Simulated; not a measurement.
# Angle-resolved view of monolayer SnO, strain +4 %

Aim: the bands that angle-resolved photoemission would see on monolayer SnO, strain +4 %, and the vacuum level. Spin–orbit coupling is left out of the bands unless a step names it.

Method: DFT, PBEsol, plane-wave PAW, scalar-relativistic; PAW set soft_1.

### Step 1. The starting structure

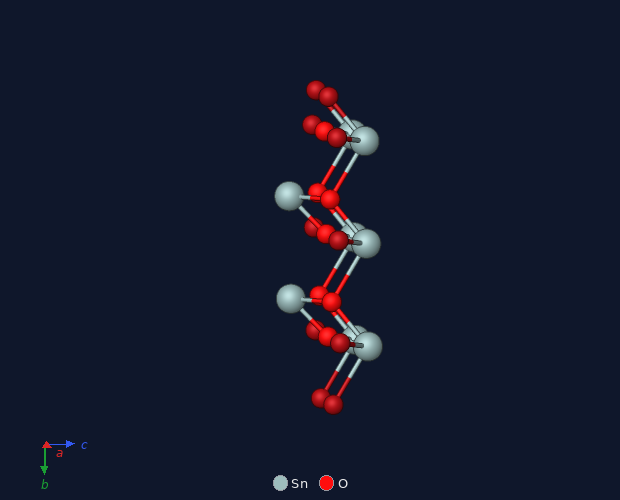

The starting structure, seen from the side, with the c axis across the page (tin teal, oxygen red). 1×2×1 cells are drawn. Some periodic images of atoms are drawn too.

The cell holds 4 atoms: 2 Sn and 2 O. Its edges and angles: a = 3.951 Å, b = 3.951 Å, c = 17.736 Å, α = 90.0°, β = 90.0°, γ = 82.3°. It derives from SnO. How the cell was made: sheets cut from a layered crystal; 1 sheet; biaxial strain (%): 4. Regions: L1, 1 atom (1 Sn); L2, 2 atoms (2 O); L3, 1 atom (1 Sn). Vacuum lies along c.

### Step 2. Relaxing the atoms

The cut or typed positions aren't at rest, and spectra shift with geometry, so the relaxation comes first. A dispersion term is on.

Contents of input.yaml:

```yaml
crystal:
  lattice:
    - [3.9505765853, 0.0, 0.0]
    - [0.5282913303, 3.9150943322, 0.0]
    - [0.0, 0.0, 17.73552]
  atoms:
    - { symbol: Sn, position: [0.0, 0.0, 0.577119814] }
    - { symbol: O, position: [0.93, 0.57, 0.501880971] }
    - { symbol: O, position: [0.57, 0.93, 0.501880971] }
    - { symbol: Sn, position: [0.559, 0.559, 0.422880186] }
kpoints:
  mp_grid: { grid: [6, 6, 1] }
scf:
  occupations: { method: fermi_dirac, width: 0.02 }
  n_extra_bands: 8
hamiltonian:
  xc: pbesol
  pseudopotentials: { kind: paw, paw: { folder: soft_1 }, xc_functional: pbe }
  dispersion: d3bj
output:
  forces: true
  write_potential: true
  volumetric_format: []
relax:
  f_tol: 0.03
  max_steps: 45
```

The run is started by

```
dft run input.yaml --threads 4 --pin off --max-ram 11264MiB --backend cpu --events-out ev --progress --plain --runs-dir out
```

Numbers of over 12 decimals in the logs are rounded to 6 here.

The log of the run:

```text
scf.n_extra_bands = 8 over 20 filled bands (N_el = 40.0): the run solves 28 bands
Engine: dft, aarch64-unknown-linux-gnu
Pseudopotentials: kind: paw
Pseudopotential: Sn, paw, valence charge 14, recommended cutoff 420 eV (normal), soft_1/Sn.paw
Pseudopotential: O, paw, valence charge 6, recommended cutoff 420 eV (normal), soft_1/O.paw
Functional definition: PBEsol
  exchange = pbesol_x
  correlation = pbesol_c
Crystal: 4 atoms, lattice volume = 274.313 Å³
Basis set: ecut = 420 eV, 5399 PW (Γ), exchange–correlation on 54×54×240 points (8 copies of the dense FFT grid, shifted against one another)
Bands: 28, of which v1, the nominal top of the filled ones, is band 20 counted from 1 (19 counted from 0)
Symmetry: 2 space group operations
Space group: Cm (ITA 8), of the structure as read, at distance tolerance 6.5e-5 Å
k-points: 13 of 36 (time reversal used)
Non-local potential: Sn, projectors of the file, l = 0: 2, l = 1: 2, l = 2: 2, l = 3: 1
Non-local potential: O, projectors of the file, l = 0: 2, l = 1: 2, l = 2: 1
PAW form: soft (Blöchl's): semilocal exchange-correlation on the pseudo side does not see the compensation charge
PAW frozen core: Sn, regenerated for the run's functional, and the local potential with it (the file was generated under x = pbe(κ = 0.804, μ = 0.219515), c = pbe(β = 0.066725))
PAW frozen core: O, regenerated for the run's functional, and the local potential with it (the file was generated under x = pbe(κ = 0.804, μ = 0.219515), c = pbe(β = 0.066725))
PAW one-centre angular grid: Sn, 590 points (default); XC on 64 Gauss nodes
PAW one-centre angular grid: O, 110 points (default); XC on 64 Gauss nodes
Initial density: superposition of atomic densities (neutral atoms: chi_scale 0, normalization atom)
Initial wavefunctions: pseudopotential atomic-orbital guess
Functional: x = pbesol(κ = 0.804, μ = 0.123457), c = pbesol(β = 0.046)
SCF iter   1: F=—  HF=-13023.372578 eV  |F-HF|=—  |Δ(HF+E_count)|=         —  Δρ=7.71e-2  dr2=2.32e1  ethr=3.10e-3  ⟨swp⟩=7.2  Hψ=1840  notcnv=0
preconditioner: auto → Resta (q_TF=auto, 1.979 Å⁻¹)  ε∞=1.6  [insulator: Δε(μ)=3.457 eV  Ē_g=18.839 eV  σ=0.020 eV  W_gap=1.00  n_scr=38 (ndim 8)  ℏωp=14.2 eV  f_vac=0.620  D(μ)=0.00/eV (n_scr^D=0)  ε∞_Penn≈1.6  vacuum switching on, ρ_ref=2.6e-2 e/Å³]
SCF iter   2: F=—  HF=-13024.682098 eV  |F-HF|=—  |Δ(HF+E_count)|=    1.31e0  Δρ=1.20e-1  dr2=5.45e1  ethr=3.10e-3  ⟨swp⟩=4.5  Hψ=1083  notcnv=0  defer=28  recentre
preconditioner: auto → LDOS  [metal: Δε(μ)=0.038 eV  Ē_g=17.234 eV  σ=0.020 eV  W_gap=0.44  n_scr=38 (ndim 8)  ℏωp=14.2 eV  f_vac=0.637  D(μ)=4.33/eV (n_scr^D=20)  β→1.0]
SCF iter   3: F=—  HF=-13018.928166 eV  |F-HF|=—  |Δ(HF+E_count)|=    5.75e0  Δρ=2.75e-2  dr2=3.92e0  ethr=3.10e-3  ⟨swp⟩=4.3  Hψ=980  notcnv=0  defer=35
SCF iter   4: F=—  HF=-13018.223194 eV  |F-HF|=—  |Δ(HF+E_count)|=   7.05e-1  Δρ=5.00e-3  dr2=1.07e-1  ethr=3.10e-3  ⟨swp⟩=3.0  Hψ=623  notcnv=0  defer=38
SCF iter   5: F=—  HF=-13018.229184 eV  |F-HF|=—  |Δ(HF+E_count)|=   5.99e-3  Δρ=4.54e-3  dr2=1.29e-1  ethr=2.66e-4  ⟨swp⟩=2.2  Hψ=477  notcnv=0  defer=37
SCF iter   6: F=—  HF=-13018.210915 eV  |F-HF|=—  |Δ(HF+E_count)|=   1.83e-2  Δρ=4.48e-4  dr2=1.33e-3  ethr=2.66e-4  ⟨swp⟩=2.3  Hψ=437  notcnv=0  defer=37
SCF iter   7: F=—  HF=-13018.210956 eV  |F-HF|=—  |Δ(HF+E_count)|=   4.11e-5  Δρ=1.11e-4  dr2=4.65e-5  ethr=3.32e-6  ⟨swp⟩=3.2  Hψ=716  notcnv=0  defer=37
SCF iter   8: F=-13018.210958 eV  HF=-13018.210965 eV  |F-HF|=6.56e-6  |Δ(HF+E_count)|=   8.21e-6  Δρ=4.15e-5  dr2=1.05e-5  ethr=5.63e-8  ⟨swp⟩=12.8  Hψ=3285  notcnv=0
SCF 1 converged in 8 iterations: F = -13018.210958 eV  dr2 = 1.05e-5
  greatest PAW one-centre occupation: 0.993 electrons in one spin orbital (limit 2), on the Sn atom at site 0 (counted from 0), in its partial waves of l = 2
relax step   1: F+E_penalty+E_count = -13018.21095808 eV  Δ(F+E_penalty+E_count) = +0.000e0 eV  max|allowed force component| = 5.654e0 eV/Å  Δτ_max = 0.0000 Å  (8 SCF iters, dr2 threshold 2.25e-5 eV, accepted)
Initial density: handed on by an earlier stage of this run
Initial wavefunctions: those handed on with the density
iter 1 solved again at ethr=1.04e-3 eV; its pass at ethr=3.10e-3 eV (dr2=4.17e-1 eV) is discarded
SCF iter   1: F=—  HF=-13020.775701 eV  |F-HF|=—  |Δ(HF+E_count)|=         —  Δρ=1.17e-2  dr2=4.16e-1  ethr=1.04e-3  ⟨swp⟩=1.0  Hψ=2056  notcnv=0  defer=20
preconditioner: auto → Resta (q_TF=auto, 1.979 Å⁻¹)  ε∞=1.6  [insulator: Δε(μ)=2.505 eV  Ē_g=18.303 eV  σ=0.020 eV  W_gap=1.00  n_scr=38 (ndim 8)  ℏωp=14.2 eV  f_vac=0.664  D(μ)=0.00/eV (n_scr^D=0)  ε∞_Penn≈1.6  vacuum switching on, ρ_ref=2.4e-2 e/Å³]
SCF iter   2: F=—  HF=-13020.646574 eV  |F-HF|=—  |Δ(HF+E_count)|=   1.29e-1  Δρ=4.65e-3  dr2=5.49e-2  ethr=1.04e-3  ⟨swp⟩=2.5  Hψ=525  notcnv=0  defer=20
SCF iter   3: F=—  HF=-13020.641767 eV  |F-HF|=—  |Δ(HF+E_count)|=   4.81e-3  Δρ=3.23e-3  dr2=2.69e-2  ethr=1.37e-4  ⟨swp⟩=3.8  Hψ=774  notcnv=0  defer=38
SCF iter   4: F=—  HF=-13020.638073 eV  |F-HF|=—  |Δ(HF+E_count)|=   3.69e-3  Δρ=1.37e-3  dr2=3.72e-3  ethr=6.72e-5  ⟨swp⟩=2.1  Hψ=544  notcnv=0  defer=38
SCF iter   5: F=—  HF=-13020.637813 eV  |F-HF|=—  |Δ(HF+E_count)|=   2.60e-4  Δρ=3.83e-4  dr2=5.32e-4  ethr=9.29e-6  ⟨swp⟩=2.0  Hψ=504  notcnv=0  defer=38
SCF iter   6: F=—  HF=-13020.637783 eV  |F-HF|=—  |Δ(HF+E_count)|=   2.95e-5  Δρ=1.03e-4  dr2=2.10e-5  ethr=2.50e-7  ⟨swp⟩=12.2  Hψ=3182  notcnv=0
SCF iter   7: F=-13020.637796 eV  HF=-13020.637795 eV  |F-HF|=1.62e-7  |Δ(HF+E_count)|=   1.24e-5  Δρ=2.14e-5  dr2=1.39e-6  ethr=5.25e-8  ⟨swp⟩=12.5  Hψ=2818  notcnv=0
SCF 2 converged in 7 iterations: F = -13020.637796 eV  dr2 = 1.39e-6
  Residual-converged pass: ⟨swp⟩=1.0  Hψ=416  notcnv=0  max |occ|·‖R‖ = 7.1e-9 eV (tolerance 1.0e-8 eV)  dr2=1.39e-6  dr2_onsite=9.68e-8  max |Δocc| = 0.0e0
  greatest PAW one-centre occupation: 0.994 electrons in one spin orbital (limit 2), on the Sn atom at site 0 (counted from 0), in its partial waves of l = 2
relax step   2: F+E_penalty+E_count = -13020.63779558 eV  Δ(F+E_penalty+E_count) = -2.427e0 eV  max|allowed force component| = 2.267e0 eV/Å  Δτ_max = 0.2000 Å  (7 SCF iters, dr2 threshold 1.00e-4 eV, accepted)
iter 1 solved again at ethr=9.35e-4 eV; its pass at ethr=3.10e-3 eV (dr2=3.74e-1 eV) is discarded
SCF iter   1: F=—  HF=-13021.322349 eV  |F-HF|=—  |Δ(HF+E_count)|=         —  Δρ=9.36e-3  dr2=3.72e-1  ethr=9.35e-4  ⟨swp⟩=1.2  Hψ=1832  notcnv=0  defer=21
preconditioner: auto → Resta (q_TF=auto, 1.979 Å⁻¹)  ε∞=1.6  [insulator: Δε(μ)=2.387 eV  Ē_g=18.503 eV  σ=0.020 eV  W_gap=1.00  n_scr=38 (ndim 8)  ℏωp=14.2 eV  f_vac=0.672  D(μ)=0.00/eV (n_scr^D=0)  ε∞_Penn≈1.6  vacuum switching on, ρ_ref=2.5e-2 e/Å³]
SCF iter   2: F=—  HF=-13021.195712 eV  |F-HF|=—  |Δ(HF+E_count)|=   1.27e-1  Δρ=4.21e-3  dr2=4.04e-2  ethr=9.30e-4  ⟨swp⟩=2.6  Hψ=511  notcnv=0  defer=21
SCF iter   3: F=—  HF=-13021.187502 eV  |F-HF|=—  |Δ(HF+E_count)|=   8.21e-3  Δρ=1.92e-3  dr2=1.25e-2  ethr=1.01e-4  ⟨swp⟩=2.5  Hψ=547  notcnv=0  defer=37
SCF iter   4: F=—  HF=-13021.185300 eV  |F-HF|=—  |Δ(HF+E_count)|=   2.20e-3  Δρ=9.11e-4  dr2=1.93e-3  ethr=3.12e-5  ⟨swp⟩=2.4  Hψ=510  notcnv=0  defer=37
SCF iter   5: F=—  HF=-13021.185083 eV  |F-HF|=—  |Δ(HF+E_count)|=   2.17e-4  Δρ=3.19e-4  dr2=2.72e-4  ethr=4.83e-6  ⟨swp⟩=2.1  Hψ=555  notcnv=0  defer=37
SCF iter   6: F=-13021.185056 eV  HF=-13021.185050 eV  |F-HF|=5.88e-6  |Δ(HF+E_count)|=   3.31e-5  Δρ=9.53e-5  dr2=1.20e-5  ethr=2.50e-7  ⟨swp⟩=12.2  Hψ=3281  notcnv=0
SCF 3 converged in 6 iterations: F = -13021.185056 eV  dr2 = 1.20e-5
relax step   3: F+E_penalty+E_count = -13021.18505579 eV  Δ(F+E_penalty+E_count) = -5.473e-1 eV  max|allowed force component| = 4.764e-1 eV/Å  Δτ_max = 0.1955 Å  (6 SCF iters, dr2 threshold 1.00e-4 eV, accepted)
iter 1 solved again at ethr=1.12e-4 eV; its pass at ethr=3.10e-3 eV (dr2=4.49e-2 eV) is discarded
SCF iter   1: F=—  HF=-13021.268734 eV  |F-HF|=—  |Δ(HF+E_count)|=         —  Δρ=4.41e-3  dr2=4.51e-2  ethr=1.12e-4  ⟨swp⟩=2.0  Hψ=1767  notcnv=0  defer=35
preconditioner: auto → Resta (q_TF=auto, 1.979 Å⁻¹)  ε∞=1.6  [insulator: Δε(μ)=2.352 eV  Ē_g=18.485 eV  σ=0.020 eV  W_gap=1.00  n_scr=38 (ndim 8)  ℏωp=14.2 eV  f_vac=0.670  D(μ)=0.00/eV (n_scr^D=0)  ε∞_Penn≈1.6  vacuum switching on, ρ_ref=2.5e-2 e/Å³]
SCF iter   2: F=—  HF=-13021.257333 eV  |F-HF|=—  |Δ(HF+E_count)|=   1.14e-2  Δρ=2.01e-3  dr2=7.03e-3  ethr=1.12e-4  ⟨swp⟩=2.0  Hψ=493  notcnv=0  defer=35
SCF iter   3: F=—  HF=-13021.256919 eV  |F-HF|=—  |Δ(HF+E_count)|=   4.14e-4  Δρ=4.99e-4  dr2=1.04e-3  ethr=1.76e-5  ⟨swp⟩=2.0  Hψ=511  notcnv=0  defer=35
SCF iter   4: F=—  HF=-13021.256826 eV  |F-HF|=—  |Δ(HF+E_count)|=   9.32e-5  Δρ=2.46e-4  dr2=1.89e-4  ethr=2.60e-6  ⟨swp⟩=2.8  Hψ=657  notcnv=0  defer=35
SCF iter   5: F=—  HF=-13021.256816 eV  |F-HF|=—  |Δ(HF+E_count)|=   1.00e-5  Δρ=1.01e-4  dr2=3.00e-5  ethr=4.72e-7  ⟨swp⟩=2.0  Hψ=425  notcnv=0  defer=35
SCF iter   6: F=-13021.256814 eV  HF=-13021.256814 eV  |F-HF|=1.70e-7  |Δ(HF+E_count)|=   1.83e-6  Δρ=3.21e-5  dr2=2.06e-6  ethr=3.55e-8  ⟨swp⟩=13.0  Hψ=3340  notcnv=0
SCF 4 converged in 6 iterations: F = -13021.256814 eV  dr2 = 2.06e-6
  Residual-converged pass: ⟨swp⟩=1.0  Hψ=416  notcnv=0  max |occ|·‖R‖ = 7.1e-9 eV (tolerance 1.0e-8 eV)  dr2=2.06e-6  dr2_onsite=1.03e-7  max |Δocc| = 0.0e0
relax step   4: F+E_penalty+E_count = -13021.25681402 eV  Δ(F+E_penalty+E_count) = -7.176e-2 eV  max|allowed force component| = 1.534e-2 eV/Å  Δτ_max = 0.1756 Å  (6 SCF iters, dr2 threshold 1.42e-5 eV, accepted)
iter 1 solved again at ethr=5.17e-9 eV; its pass at ethr=3.10e-3 eV (dr2=2.07e-6 eV) is discarded
SCF iter   1: F=—  HF=-13021.256842 eV  |F-HF|=—  |Δ(HF+E_count)|=         —  Δρ=3.21e-5  dr2=2.07e-6  ethr=5.17e-9  ⟨swp⟩=1.0  Hψ=1040  notcnv=0  defer=35
preconditioner: auto → Resta (q_TF=auto, 1.979 Å⁻¹)  ε∞=1.6  [insulator: Δε(μ)=2.362 eV  Ē_g=18.493 eV  σ=0.020 eV  W_gap=1.00  n_scr=38 (ndim 8)  ℏωp=14.2 eV  f_vac=0.670  D(μ)=0.00/eV (n_scr^D=0)  ε∞_Penn≈1.6  vacuum switching on, ρ_ref=2.5e-2 e/Å³]
SCF iter   2: F=—  HF=-13021.256815 eV  |F-HF|=—  |Δ(HF+E_count)|=   2.71e-5  Δρ=2.12e-5  dr2=1.04e-6  ethr=5.17e-9  ⟨swp⟩=2.0  Hψ=441  notcnv=0  defer=35
SCF iter   3: F=—  HF=-13021.256815 eV  |F-HF|=—  |Δ(HF+E_count)|=   3.16e-8  Δρ=1.14e-5  dr2=2.37e-7  ethr=2.60e-9  ⟨swp⟩=2.0  Hψ=423  notcnv=0  defer=35
SCF iter   4: F=-13021.256815 eV  HF=-13021.256815 eV  |F-HF|=1.50e-8  |Δ(HF+E_count)|=   1.18e-7  Δρ=4.64e-6  dr2=7.22e-8  ethr=2.50e-10  ⟨swp⟩=10.0  Hψ=2414  notcnv=0
SCF 5 converged in 4 iterations: F = -13021.256815 eV  dr2 = 7.22e-8
relax step   5: F+E_penalty+E_count = -13021.25681486 eV  Δ(F+E_penalty+E_count) = -8.425e-7 eV  max|allowed force component| = 1.545e-2 eV/Å  Δτ_max = 0.0000 Å  (4 SCF iters, accepted)
NSCF: frozen V_eff on 13 k-points
the band table was solved once a step of the walk had ended and its energy, with any forces and stress, was formed, with the checks that follow a solve (2389 applications of the Hamiltonian). They found nothing against the state; the energy, forces and stress were not computed again (output.eigenvalues in the input reference)
WARN: The output density's exchange-correlation potential varies sharply where the density is thin. Do not read a vacuum level from v_tot or v_xc, or from such a field of the output density. On a cell that repeats whose density bears no net charge and no dipole along the vacuum's axis use v_es (v_loc + v_h of the components); under efield.dipole_correction with no amplitude use v_es + v_field, which holds any externa [...]
SCF converged after 4 iterations
Free energy (F): -13021.256815 eV
Harris-Foulkes:  -13021.256815 eV  (|F-HF|=1.50e-8)
Internal energy: -13021.256815 eV  (E = F + TS)
E sigma→0 (E₀):  -13021.256815 eV
Fermi energy:    -0.369213 eV
--- Per-component energies (eV) ---
  E_band       = -594.342897
  E_kinetic    = 668.464633
  E_local      = -20461.053230  (includes V_loc(G=0)·N_el)
  E_nonlocal   = 399.349729
  E_hartree    = 9934.509767
  E_xc         = -389.431788
  E_vxc        = -340.140065  (∫ρ·V_xc dr)
  E_paw        = -8903.452052  (= ΣΔE_a)
  E_vpaw       = -729.980806  (= ΣTr[D̂ρ^β])
  E_aug_tail   = 0.002100  (compensation charges beyond the density's cutoff)
  E_ewald      = 5730.123478
  E_disp       = -0.409706  (pairwise vdW)
  E_core_change = 0.640255  (= ΣΔE_core)
  E_smearing   = -0.000000  (= −TS)
  E_closure    = -0.000000  (closes the sum)
  Σ components = -13021.256815   (vs F -13021.256815, Δ=0.00e0)
--- Forces (eV/Å), atoms counted from 1 ---
  atom   1  Sn     0.00332076     0.00290277     0.01546647
  atom   2  O      0.00240584     0.00528201    -0.00487265
  atom   3  O      0.00555629     0.00167789    -0.00487265
  atom   4  Sn    -0.01130736    -0.00988405    -0.00565100
  max |Σ_I F_I| component: 7.02e-5 eV/Å
--- Band table (eV; the first three rows and the last of 13) ---
  k-point 0: bands = [... 16 lower, -4.4302, -3.6780, -2.7181, -1.6400, 0.8049, 0.8890, 3.4188, 3.4302, ... 4 higher]
  k-point 1: bands = [... 16 lower, -4.1848, -3.9160, -2.8818, -1.6259, 1.3706, 1.4485, 2.7005, 3.7581, ... 4 higher]
  k-point 2: bands = [... 16 lower, -4.5757, -4.2425, -2.8169, -1.7228, 1.7263, 2.0706, 2.6484, 3.2117, ... 4 higher]
  k-point 12: bands = [... 16 lower, -3.4294, -2.7925, -2.2896, -2.1819, 1.2978, 1.3746, 3.4085, 3.7279, ... 4 higher]
--- Relaxed structure (5 steps of the walk, 5 accepted, 0 SCFs on fresh bases) ---
  F+E_penalty+E_count = -13021.25681486 eV   max|allowed force component| = 1.545e-2 eV/Å
  atoms:
    - { symbol: Sn, position: [0.014451, 0.014451, 0.563919] }
    - { symbol: O, position: [1.014538, 0.514364, 0.500954] }
    - { symbol: O, position: [0.514364, 1.014538, 0.500954] }
    - { symbol: Sn, position: [0.515647, 0.515647, 0.437936] }
```

Wall time 11 s (4 threads of Arm Neoverse V1, shared host); peak memory 0.53 GiB; 41 s of CPU time.

Relaxation path:

| step | energy less that of the first step (eV) | largest force component (eV/Å) |
| --- | --- | --- |
| 1 | 0.0000 | 5.6544 |
| 2 | -2.4268 | 2.2665 |
| 3 | -2.9741 | 0.4764 |
| 4 | -3.0459 | 0.0153 |
| 5 | -3.0459 | 0.0154 |

Forces are held to the 2 operations that the run works with; a distortion that breaks them can't arise in this run.

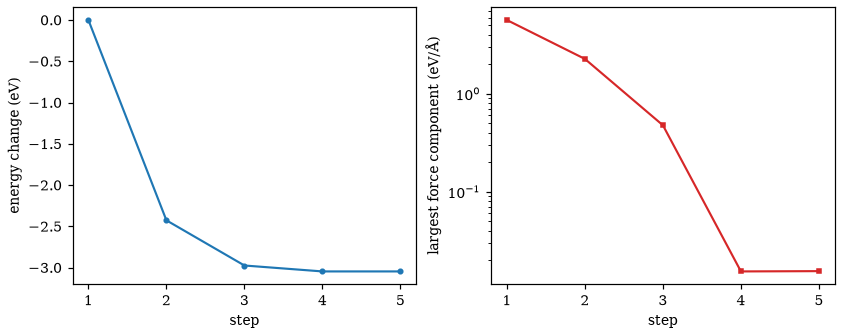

Energy and largest force along the relaxation.

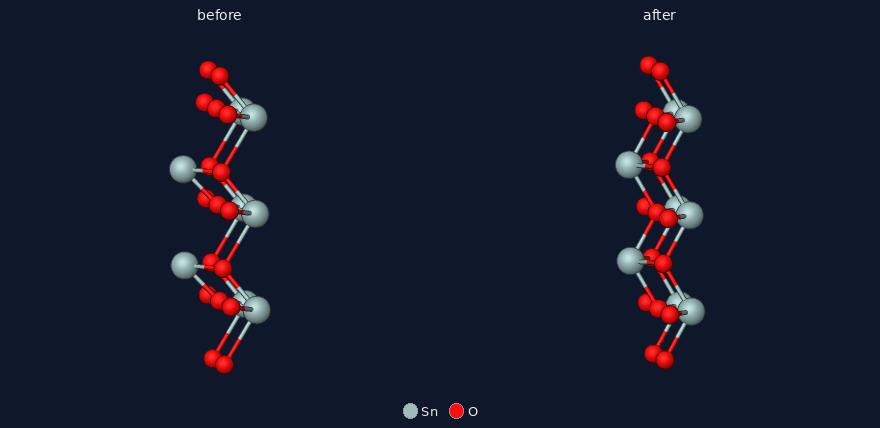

Before and after, at one scale.

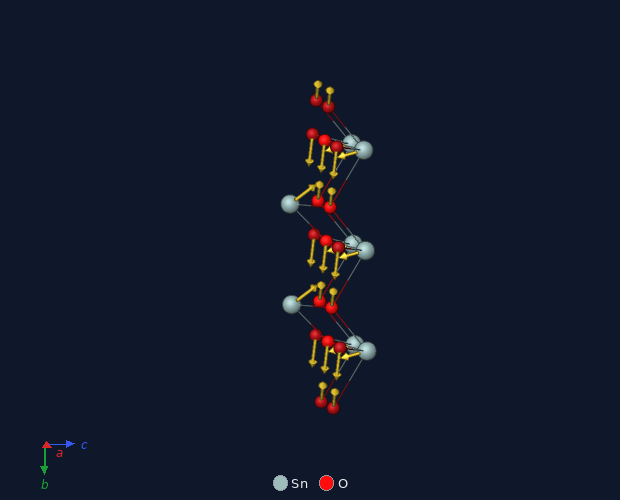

Displacements in the relaxation, exaggerated; the longest in the cell stands for 0.37 Å. 1×2×1 cells are drawn. Some periodic images of atoms are drawn too.

The atoms that moved most (Å):

| atom | dx | dy | dz | length |
| --- | --- | --- | --- | --- |
| O2 | 0.305 | -0.218 | -0.016 | 0.375 |
| O3 | -0.175 | 0.331 | -0.016 | 0.375 |
| Sn4 | -0.194 | -0.170 | 0.267 | 0.371 |
| Sn1 | 0.065 | 0.057 | -0.234 | 0.249 |

Final coordinates:

```xyz
4
Lattice="3.9506 0.0000 0.0000 0.5283 3.9151 0.0000 0.0000 0.0000 17.7355" Properties=species:S:1:pos:R:3
Sn    0.0647    0.0566   10.0014
O     4.2797    2.0138    8.8847
O     2.5680    3.9720    8.8847
Sn    2.3095    2.0188    7.7670
```

Numbers from this step:

```yaml
free_energy: -13021.2568 eV
fermi_energy: -0.3692 eV
symmetry_operations: 2
gap_on_the_k_mesh: 2.361 eV
ionisation_potential_upper_face: 5.162 eV
upper_vacuum_level_less_the_lowest_empty_level_kohn_sham_affinity: 2.800 eV
ionisation_potential_lower_face: 5.162 eV
```

The relaxation ends 761 meV an atom lower, with a largest force component of 0.015 eV/Å.

(Part 1 of 3 ends here.)

[Logs are printed without paths, hosts, clocks, repeated set-up lines and the standing remarks that a program may print on its own settings, such as how far it seeks lower states.]

[Hosts, paths, dates, database ids (printed as entryN), source tags and the programs' standing remarks are cut or masked in the printed files.]

[Maps of the electrostatic potential energy from the program leave out the sawtooth potential of an applied field or a dipole correction, so their vacuum need not be flat; work functions include it.]
